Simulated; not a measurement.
# AlMgH3 (singlet): one geometry, many settings at distance Mg2–H5 = 4.714 Å

What do other methods and options give for AlMgH3 (singlet) at this geometry, and how long do they take?

The runs use an electronic-structure code, Gaussian basis; the settings change from run to run.

28 further runs of the same task are left out: 1 for a known fault of the program, 17 that didn't finish, 10 set aside as unsound or not needed. Runs told in other sessions of the task aren't counted.

### Step 1. What is computed

The geometry derives from a PBE0/def2-TZVP stationary point (not a proven minimum). One bond is set to the value named and the two fragments are kept rigid.

5 atoms, charge 0, spin multiplicity 1.

Atoms are counted from 1 here; the program's logs count them from 0.

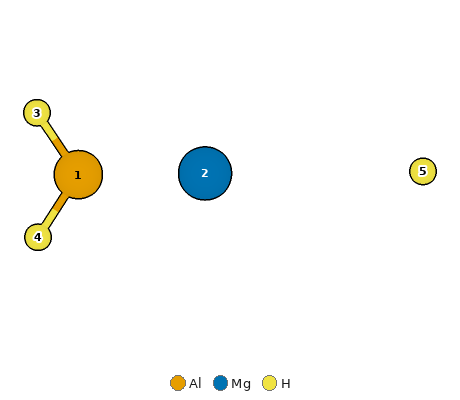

The structure; aluminium amber, magnesium blue, hydrogen yellow; atoms are numbered from 1 in the order of the file.

### Step 2. HF/6-31G

in.yaml reads:

```yaml
crystal:
  periodic: [false, false, false]
  atoms:
    - {symbol: Al, position_ang: [0.000000, 0.000000, 1.332225]}
    - {symbol: Mg, position_ang: [0.000000, 0.000000, -1.408737]}
    - {symbol: H, position_ang: [0.000000, 1.336907, 2.215014]}
    - {symbol: H, position_ang: [0.000000, -1.336907, 2.215014]}
    - {symbol: H, position_ang: [0.000000, 0.000000, -6.122737]}
basis:
  gaussian: {orbitals: 6-31G, point_charges: [{charge: 0.50, position_ang: [3.909, -0.511, -0.809]}]}
magnetization: {spin_polarized: true, initial_magnetization: 0}
hamiltonian: {xc: hf}
output: {forces: true, orbitals: {seedname: orbitals}}
```

Run with:

```sh
$ dft run in.yaml --threads 1 --pin off --events-out ev --progress --plain --max-ram 2393MiB
```

The program printed:

```text
Functional definition: HF
  name "HF"
  cite "Fock, Z. Phys. 61, 126 (1930) doi:10.1007/BF01340294"
  parent pbe
  exchange = exact_x
  correlation = 0
366 factors; integrals over basis functions are off by at most 4.3e-4 eV
mean field evaluation 1: about -12050.7724 eV, gradient 1.0e1 eV
mean field evaluation 2: about -12050.7766 eV, gradient 1.0e1 eV
mean field evaluation 4: about -12052.0137 eV, gradient 7.5e0 eV
mean field evaluation 8: about -12054.1190 eV, gradient 2.3e-1 eV
mean field evaluation 16: about -12056.5726 eV, gradient 3.4e0 eV
mean field evaluation 32: about -12056.3106 eV, gradient 9.7e-1 eV
mean field evaluation 64: about -12056.0216 eV, gradient 3.8e0 eV
mean field evaluation 96: about -12056.1524 eV, gradient 2.0e-1 eV
mean field evaluation 128: about -12054.1562 eV, gradient 5.1e0 eV
mean field evaluation 160: about -12054.2094 eV, gradient 4.8e0 eV
mean field evaluation 192: about -12054.1239 eV, gradient 4.9e-2 eV
mean field -12057.19352643 eV, -443.0936894370 hartree, gradient 1.8e-5 eV, S^2 1.011747; 5 other end points of the search recorded, 0 dependent functions left out
the calculation of the forces begins
reference -12057.19352643 eV, -443.0936894370 hartree; 14, 14 occupied and 18, 18 virtual orbitals, 366 factors
Total energy: -12057.19352643 eV, -443.0936894370 hartree
Atom 0 at     0.000000     0.000000     1.332225 Å, force    -0.223819     0.031852     0.371042 eV/Å
Atom 1 at     0.000000     0.000000    -1.408737 Å, force     0.072804    -0.003966    -0.500216 eV/Å
Atom 2 at     0.000000     1.336907     2.215014 Å, force     0.051895     0.174578     0.076250 eV/Å
Atom 3 at     0.000000    -1.336907     2.215014 Å, force     0.070612    -0.192335     0.078530 eV/Å
Atom 4 at     0.000000     0.000000    -6.122737 Å, force     0.000417    -0.000054     0.013959 eV/Å
Dipole moment:    -0.336826     0.044829    -0.327617 e Å
```

Run time: 0.6 s. Hardware: 1 thread of INTEL XEON PLATINUM 8581C at 2.30GHz, shared host.

From the report: ⟨S²⟩ of the determinant 1.012 (pure singlet: 0.00). The determinant of HF (⟨S²⟩ 1.01) is far from a pure spin state, so its energy mixes those of several spin states; that is harmless only where they are near-degenerate.

### Step 3. CCSD(T) on UHF/STO-3G

in.yaml, as its differences from that of step 2:

```diff
@@ -9,5 +9,4 @@
 basis:
-  gaussian: {orbitals: 6-31G, point_charges: [{charge: 0.50, position_ang: [3.909, -0.511, -0.809]}]}
+  gaussian: {orbitals: STO-3G, point_charges: [{charge: -0.50, position_ang: [3.336, 0.245, 0.374]}]}
 magnetization: {spin_polarized: true, initial_magnetization: 0}
-hamiltonian: {xc: hf}
-output: {forces: true, orbitals: {seedname: orbitals}}
+correlation: {method: ccsd_t, electrons: valence}
```

Same command.

The program printed (excerpt; [...] marks lines left out):

```text
Functional definition: HF
  name "HF"
  cite "Fock, Z. Phys. 61, 126 (1930) doi:10.1007/BF01340294"
  parent pbe
[...]
209 factors; integrals over basis functions are off by at most 1.4e-4 eV
[...]
mean field -11907.88171206 eV, -437.6065814662 hartree, gradient 5.6e-6 eV, S^2 1.035339; 8 other end points of the search recorded, 0 dependent functions left out
determinant -11907.88171206 eV, -437.6065814662 hartree, with singles and doubles -11910.02697197 eV, -437.6854183137 hartree
determinant -11904.60408309 eV, -437.4861308232 hartree, with singles and doubles -11907.11072570 eV, -437.5782482399 hartree
determinant -11903.69223868 eV, -437.4526211592 hartree, with singles and doubles -11908.23699036 eV, -437.6196377027 hartree
6 core orbitals not correlated, not the lowest: weight in the atoms' cores, before any rotation towards them, 1.000 or more for the frozen orbitals, at most 0.000 for the correlated occupied ones
reference -11907.88171206 eV, -437.6065814662 hartree; 8, 8 occupied and 7, 7 virtual orbitals, 209 factors
second order -1.52236726 eV of doubles, -0.00000000 eV of singles
cycle   1  -2.14531710 eV  change   -5.7e-5 eV  update   7.2e-4
[...]
cycle   7  -2.14548033 eV  change   -9.0e-6 eV  update   8.3e-6
perturbative correction -0.04610047 eV, -0.0016941611 hartree
Total energy: -11910.07329286 eV, -437.6871205750 hartree
```

Wall time 0.51 s (1 thread of INTEL XEON PLATINUM 8581C at 2.30GHz, shared host).

From the report: ⟨S²⟩ of the determinant 1.035 (pure singlet: 0.00); correlation -2.1916 eV; T1 0.016; largest double amplitude 0.10. The determinant of CCSD(T) (⟨S²⟩ 1.04) is far from a pure spin state, so its energy mixes those of several spin states; high orders of coupled cluster remove much of that, low ones don't.

### Step 4. CCSDT(Q) on RHF/def2-mTZVP

in.yaml, as its differences from that of step 3:

```diff
@@ -9,4 +9,5 @@
 basis:
-  gaussian: {orbitals: STO-3G, point_charges: [{charge: -0.50, position_ang: [3.336, 0.245, 0.374]}]}
-magnetization: {spin_polarized: true, initial_magnetization: 0}
-correlation: {method: ccsd_t, electrons: valence}
+  gaussian: {orbitals: def2-mTZVP}
+magnetization: {spin_polarized: false}
+correlation: {method: ccsdt_q, electrons: outside_noble_gas}
+output: {forces: true}
```

The command is unchanged.

The program printed (excerpt; [...] marks lines left out):

```text
Functional definition: HF
  name "HF"
  cite "Fock, Z. Phys. 61, 126 (1930) doi:10.1007/BF01340294"
  parent pbe
[...]
776 factors; integrals over basis functions are off by at most 2.0e-7 eV
[...]
mean field -12055.83999100 eV, -443.0439479273 hartree, gradient 5.8e-6 eV, S^2 0.000000; 1 other end points of the search recorded, 0 dependent functions left out; unrestricted orbitals would lower it
unrestricted determinant -12058.42797478 eV, -443.1390545771 hartree, S^2 1.0082
10 core orbitals not correlated: weight in the atoms' cores, before any rotation towards them, 1.000 or more for the frozen orbitals, at most 0.000 for the correlated occupied ones
reference -12055.83999100 eV, -443.0439479273 hartree; 4, 4 occupied and 31, 31 virtual orbitals, 776 factors
second order -2.63141385 eV of doubles, -0.00000000 eV of singles
cycle   1  -2.83013677 eV  change   -7.8e-1 eV  update   1.7e-1
[...]
cycle  24  -4.79576544 eV  change   7.3e-10 eV  update   4.3e-7
perturbative correction -0.02073181 eV, -0.0007618799 hartree
WARN: these amplitudes may be one of several solutions (largest doubles amplitude 1.06, level shift 3.15 eV)
[...]
Total energy: -12060.65648825 eV, -443.2209509365 hartree
Atom 0 at     0.000000     0.000000     1.332225 Å, force    -0.000000     0.000000     0.187372 eV/Å
Atom 1 at     0.000000     0.000000    -1.408737 Å, force     0.000000    -0.000000    -0.409943 eV/Å
Atom 2 at     0.000000     1.336907     2.215014 Å, force     0.000000     0.179153     0.085996 eV/Å
Atom 3 at     0.000000    -1.336907     2.215014 Å, force    -0.000000    -0.179153     0.085996 eV/Å
Atom 4 at     0.000000     0.000000    -6.122737 Å, force     0.000000    -0.000000     0.050578 eV/Å
Dipole moment:     0.000000    -0.000000    -0.465029 e Å
```

It took 23 s on 1 thread of INTEL XEON PLATINUM 8581C at 2.30GHz, shared host; peak memory 0.46 GiB.

From the report: correlation -4.8165 eV; T1 0.184; largest double amplitude 1.06. The report flags that the cluster equations may have other roots.

### Step 5. BCCD/6-31G

in.yaml, as its differences from that of step 4:

```diff
@@ -9,5 +9,6 @@
 basis:
-  gaussian: {orbitals: def2-mTZVP}
-magnetization: {spin_polarized: false}
-correlation: {method: ccsdt_q, electrons: outside_noble_gas}
-output: {forces: true}
+  gaussian: {orbitals: 6-31G}
+magnetization: {spin_polarized: true, initial_magnetization: 0}
+hamiltonian: {xc: {name: PBE0}}
+correlation: {method: bccd, electrons: all}
+scf: {lower_state_search: full}
```

The command is unchanged.

The program printed (excerpt; [...] marks lines left out):

```text
Functional definition: PBE0
  name "PBE0"
  cite "Adamo & Barone, J. Chem. Phys. 110, 6158 (1999) doi:10.1063/1.478522"
  cite "Perdew, Burke & Ernzerhof, Phys. Rev. Lett. 77, 3865 (1996) doi:10.1103/PhysRevLett.77.3865"
  parent pbe
[...]
366 factors; integrals over basis functions are off by at most 4.3e-4 eV
[...]
mean field -12078.66161827 eV, -443.8826272605 hartree, gradient 1.4e-6 eV, S^2 0.995345; 5 other end points of the search recorded, 0 dependent functions left out
reference -12057.10357765 eV, -443.0903838803 hartree; 14, 14 occupied and 18, 18 virtual orbitals, 366 factors
second order -1.53519899 eV of doubles, -0.14875143 eV of singles
cycle   1  -2.00417588 eV  change   -3.2e-1 eV  update   6.1e-2
[...]
cycle  17  -2.20326362 eV  change   -1.1e-5 eV  update   1.9e-5
Total energy: -12059.30684127 eV, -443.1713523248 hartree
```

It took 3.2 s on 1 thread of INTEL XEON PLATINUM 8581C at 2.30GHz, shared host.

From the report: ⟨S²⟩ of the determinant 0.995 (pure singlet: 0.00); correlation -2.2033 eV; largest double amplitude 0.06. The determinant of BCCD (⟨S²⟩ 1.00) is far from a pure spin state, so its energy mixes those of several spin states; that is harmless only where they are near-degenerate.

### Step 6. BCCD on UHF/6-31G

in.yaml, as its differences from that of step 5:

```diff
@@ -11,4 +11,4 @@
 magnetization: {spin_polarized: true, initial_magnetization: 0}
-hamiltonian: {xc: {name: PBE0}}
-correlation: {method: bccd, electrons: all}
+correlation: {method: bccd, electrons: outside_noble_gas}
 scf: {lower_state_search: full}
+output: {forces: true}
```

The command is unchanged.

The program printed (excerpt; [...] marks lines left out):

```text
Functional definition: HF
  name "HF"
  cite "Fock, Z. Phys. 61, 126 (1930) doi:10.1007/BF01340294"
  parent pbe
[...]
366 factors; integrals over basis functions are off by at most 4.3e-4 eV
[...]
mean field -12057.30488341 eV, -443.0977817306 hartree, gradient 2.9e-6 eV, S^2 1.007659; 17 other end points of the search recorded, 0 dependent functions left out
determinant -12057.30488341 eV, -443.0977817306 hartree, with singles and doubles -12059.14220378 eV, -443.1653020086 hartree
determinant -12056.05914956 eV, -443.0520018560 hartree, with singles and doubles -12058.21569771 eV, -443.1312535385 hartree
determinant -12056.03492950 eV, -443.0511117853 hartree, with singles and doubles -12058.25484313 eV, -443.1326921062 hartree
determinant -12056.00607678 eV, -443.0500514673 hartree, with singles and doubles -12058.25127400 eV, -443.1325609434 hartree
[...]
reference -12057.30488341 eV, -443.0977817306 hartree; 4, 4 occupied and 18, 18 virtual orbitals, 366 factors
second order -1.24023118 eV of doubles, -0.00000000 eV of singles
cycle   1  -1.83961453 eV  change   -2.3e-3 eV  update   5.4e-3
[...]
cycle  20  -1.83890354 eV  change    1.6e-7 eV  update   5.4e-7
[...]
Total energy: -12059.14378695 eV, -443.1653601891 hartree
Atom 0 at     0.000000     0.000000     1.332225 Å, force     0.000000    -0.000000     0.025015 eV/Å
Atom 1 at     0.000000     0.000000    -1.408737 Å, force     0.000000    -0.000000    -0.602457 eV/Å
Atom 2 at     0.000000     1.336907     2.215014 Å, force    -0.000000     0.446052     0.276737 eV/Å
Atom 3 at     0.000000    -1.336907     2.215014 Å, force    -0.000000    -0.446052     0.276737 eV/Å
Atom 4 at     0.000000     0.000000    -6.122737 Å, force     0.000000     0.000000     0.023968 eV/Å
Dipole moment:     0.000000     0.000000    -0.219897 e Å
```

Wall time 2.4 s (1 thread of INTEL XEON PLATINUM 8581C at 2.30GHz, shared host).

From the report: ⟨S²⟩ of the determinant 1.008 (pure singlet: 0.00); correlation -1.8389 eV; largest double amplitude 0.06. The determinant of BCCD (⟨S²⟩ 1.01) is far from a pure spin state, so its energy mixes those of several spin states; that is harmless only where they are near-degenerate.

[end of part 1 of 2]

Hardware used for the timed runs behind this: one thread of Intel Xeon Platinum 8581C. The machines were shared with other jobs. The program was a development build.
